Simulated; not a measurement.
# SiO₂ (triplet): trial inputs and their diagnosis at a displaced geometry (v2)

3 inputs are run for SiO₂ (triplet) as typed; the log has to tell whether the result can be used and what must change.

Method: the settings change from run to run; program: unnamed code, Gaussian basis.

22 further runs of the same task are left out: 12 that didn't finish, 10 set aside as unsound or not needed. Runs told in other sessions of the task aren't counted.

**1. The system**

The geometry is a PBE0/def2-TZVP stationary point (not a proven minimum) with its atoms shifted at random (size 0.100 Å).

3 atoms, charge 0, spin multiplicity 3.

Atoms are counted from 1 here; the program's logs count them from 0.

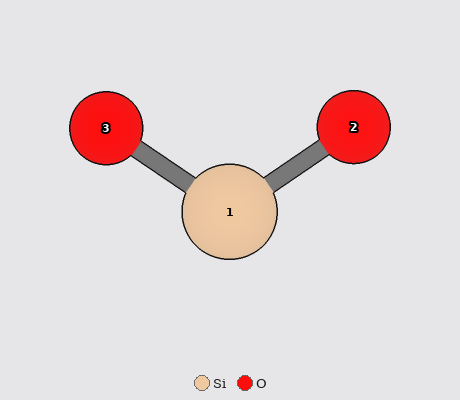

The geometry (silicon light orange, oxygen red); atoms are numbered from 1 in the order of the file.

**2. Input 1**

File in.yaml:

```yaml
crystal:
  periodic: [false, false, false]
  atoms:
    - {symbol: Si, position_ang: [0.067404, -0.467047, -0.003996]}
    - {symbol: O, position_ang: [-0.097471, 0.426141, -1.298945]}
    - {symbol: O, position_ang: [-0.020850, 0.393717, 1.305960]}
basis:
  gaussian: {orbitals: STO-3G}
magnetization: {spin_polarized: false, initial_magnetization: 10}
correlation: {method: ccsdtq, electrons: outside_noble_gas}
scf: {lower_state_search: full}
output: {forces: true}
```

Run with:

```sh
$ dft run in.yaml --threads 1 --pin off --events-out ev --progress --plain --max-ram 2393MiB
```

Output:

```text
Functional definition: HF
  name "HF"
  cite "Fock, Z. Phys. 61, 126 (1930) doi:10.1007/BF01340294"
  parent pbe
  exchange = exact_x
  correlation = 0
335 factors; integrals over basis functions are off by at most 4.3e-8 eV
Error: 20 electrons of one spin do not fit in 19 independent orbitals
```

Run time: 0.06 s. Hardware: 1 thread of Arm Neoverse V2, shared host.

What is wrong: The run was refused. Far too many unpaired electrons are asked for. Cure: set initial_magnetization to that of the wanted state.

**3. Input 2**

File in.yaml:

```yaml
crystal:
  periodic: [false, false, false]
  atoms:
    - {symbol: Si, position_ang: [0.067404, -0.467047, -0.003996]}
    - {symbol: O, position_ang: [-0.097471, 0.426141, -1.298945]}
    - {symbol: O, position_ang: [-0.020850, 0.393717, 1.305960]}
basis:
  gaussian: {orbitals: cc-pVDZ}
magnetization: {spin_polarized: false, initial_magnetization: 2}
correlation: {method: fic_mrcisd_q, electrons: outside_noble_gas}
scf: {lower_state_search: off}
```

Launched as before.

Output:

```text
Error: this correlation method needs an active space: name one as the reference
```

Run time: 0.03 s. Hardware: 1 thread of Arm Neoverse V2, shared host.

What is wrong: The run was refused. This method needs an active space and has none. Cure: add an active_space block.

**4. Input 3**

File in.yaml:

```yaml
crystal:
  periodic: [false, false, false]
  atoms:
    - {symbol: Si, position_ang: [0.067404, -0.467047, -0.003996]}
    - {symbol: O, position_ang: [-0.097471, 0.426141, -1.298945]}
    - {symbol: O, position_ang: [-0.020850, 0.393717, 1.305960]}
basis:
  gaussian: {orbitals: STO-3G}
magnetization: {spin_polarized: false, initial_magnetization: 3}
correlation: {active_space: {window: {electrons: 10, orbitals: 6}, states: [{multiplicity: 3, weights: [1, 1, 1, 1]}]}}
scf: {lower_state_search: light}
```

Launched as before.

Output:

```text
Error: a molecule whose nuclei and cores have a total charge of 30 cannot have a net charge of 0 together with 3 unpaired electrons
```

Run time: 0.03 s. Hardware: 1 thread of Arm Neoverse V2, shared host.

**Diagnosis.** The run was refused. The number of unpaired electrons doesn't fit the electron count. To mend it, make charge and initial_magnetization agree.

**5. Summary**

| input | level | ended | cause | time |
| --- | --- | --- | --- | --- |
| 1 | CCSDTQ on ROHF/STO-3G | refused | far too many unpaired electrons are asked for | 0.06 s |
| 2 | 'fic_mrcisd_q'/cc-pVDZ | refused | this method needs an active space and has none | 0.03 s |
| 3 | CASSCF(10,6)/STO-3G | refused | the number of unpaired electrons doesn't fit the electron count | 0.03 s |

3 refused.
